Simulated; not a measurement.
**Ta4F (slab): density, localisation and related maps**

Input

```
crystal:
  lattice:
    - [3.2528501167, 0.0, 0.0]
    - [0.0, 3.2528501167, 0.0]
    - [0.0, 0.0, 20.2133955742]
  atoms:
    - { symbol: Ta, position: [0.5, 0.5, 0.1978885727] }
    - { symbol: Ta, position: [0.0, 0.0, 0.2783513061] }
    - { symbol: Ta, position: [0.5, 0.5, 0.3580225065] }
    - { symbol: Ta, position: [0.0, 0.0, 0.4310703534] }
    - { symbol: F, position: [0.5, 0.5, 0.4670348649] }
basis:
  ecutwfc: 420
kpoints:
  mp_grid: { grid: [8, 8, 1] }
hamiltonian:
  xc: lda
  pseudopotentials: { kind: paw, paw: { folder: soft_1 } }
scf:
  occupations: { method: gaussian, width: 0.1 }
output:
  forces: true
  eigenvalues: true
  write_density: true
  write_potential: true
  elf: true
  volumetric_format: npy
relax:
  adjacent_minimum: "off"
  f_tol: 0.025
  max_steps: 16
  constraints: [{ sites: [0, 1, 2, 3] }, { sites: [4], fix: xy }]
efield:
  axis: 3
  dipole_correction: true
  ramp_width: 0.04
```

Run with:

```sh
dft run input.yaml --threads 1 --pin off --max-ram 3072MiB --backend cpu --events-out ev --progress --plain --runs-dir out
```

The fields are those of the run's last geometry, not of the input's.

A point of a scan over the structure, not its minimum; not relaxed (largest force 0.9 eV/Å); computed without spin polarisation; PAW files of the earlier set (soft_1).

Method: DFT LDA, scalar-relativistic, plane waves, PAW.

Core electrons are frozen (PAW), and the valence fields are smoothed inside the atomic spheres.

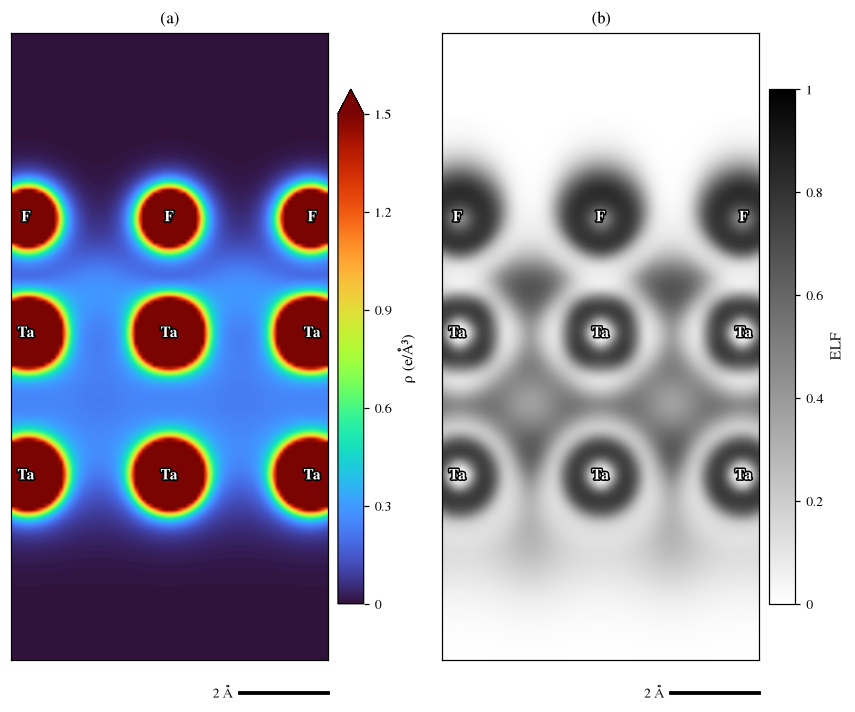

Figure 1. (a) valence electron density; (b) ELF on the (100) plane of the calculation cell, a cut from vacuum to vacuum.

Q: What do the fields say about this system?

A: Atoms in the plane: Ta and F.
Ta–F (2.63 Å): ρ at the midpoint is about 0.2 e/Å³; the ELF is about 0.05 at the midpoint: no localised pair shows between them.
The density dies away to nearly zero in the vacuum.
The features right at Ta lie inside the PAW spheres, where the map follows smoothed inner orbitals and isn't to be read closely.

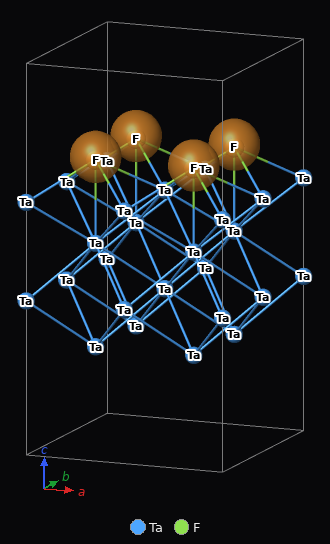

Figure 2. Isosurface of the electron localisation function at 0.7 (orange), seen slightly off an axis. Only the valence region is drawn (cores and ρ < 0.01 e/Å³ removed). Sticks mark near contacts.

Q: Describe the localisation domains.

A: The surface consists of one region wrapped around F (its valence shell), counted in one cell of 5 atoms. Counts are for one cell; the picture repeats the cell along the surface.


Ta–F (2.57 Å): the ELF is about 0.10 at the midpoint; no shared electron pair shows on this line. Ta–Ta (2.73 Å): the ELF is about 0.35 at the midpoint.

Q: Does the calculation give a band gap?

A: It is metallic or semimetallic at this level of theory: no gap opens.

Timing: the LDA relaxation behind this (5 atoms in its input) took 2.1 min of wall time on one thread of Arm Neoverse N1, with a peak memory of 0.4 GiB. The host was shared with other jobs. The program was a development build.
